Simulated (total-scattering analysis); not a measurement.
# Amorphous Al₃₆Cu₃₅Mg₂₉: partial g(r) and coordination numbers

Amorphous Al₃₆Cu₃₅Mg₂₉ at 300 K, in a periodic box of 500 atoms; classical molecular dynamics, MEAM Al-Si-Mg-Cu-Fe potential (Jelinek et al., Phys. Rev. B 85, 245102 (2012)). The density is 3.67 g/cm³. All curves are averages over 8.0 ps. How it was made: 500 atoms placed at random at 3.44 g/cm³, melted at 1830 K for 8 ps, cooled at 20 K/ps. So fast a quench leaves no time for crystals.

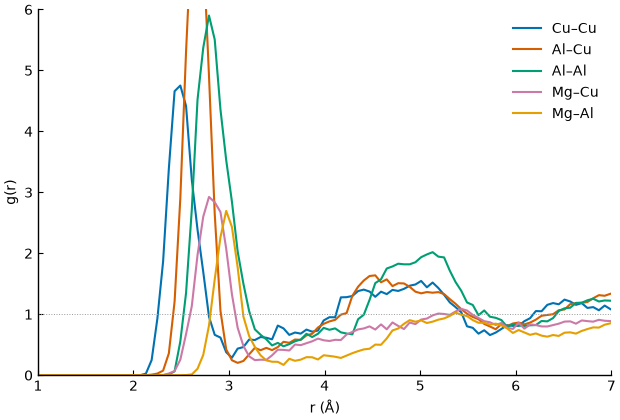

The first peak of Al–Cu runs out of the frame, up to g = 7.8. The Cu–Cu curve has its first peak at 2.47 Å and its first minimum at 3.04 Å. Counting up to there gives 2.89 Cu atoms around each Cu. g(r) doesn't fall to zero there (it stays at 0.39), so the count depends somewhat on where the shell is taken to end. At larger r the curves settle towards 1, since the order is only local. Mg–Mg is left out. Where g is still large at the end of a shell, the count depends much on where that end is set.

| pair a–b | first peak (Å) | end of the first shell (Å) | g there | b around a | a around b |
| --- | --- | --- | --- | --- | --- |
| Cu–Cu | 2.47 | 3.04 | 0.39 | 2.89 | 2.89 |
| Al–Cu | 2.66 | 3.12 | 0.24 | 4.40 | 4.60 |
| Al–Al | 2.80 | 3.56 | 0.51 | 5.72 | 5.72 |
| Mg–Cu | 2.81 | 3.34 | 0.26 | 2.47 | 2.05 |
| Mg–Al | 2.96 | 3.54 | 0.22 | 2.14 | 1.69 |

Values given without a source come from calculations.

Cost of the run (LAMMPS, dynamics of 49820 steps in all, Mg72Al91Cu87, 500 atoms): 3.8 min of wall time on 1 thread of Intel Xeon Platinum 8375C at 2.90GHz (Ice Lake), shared host.
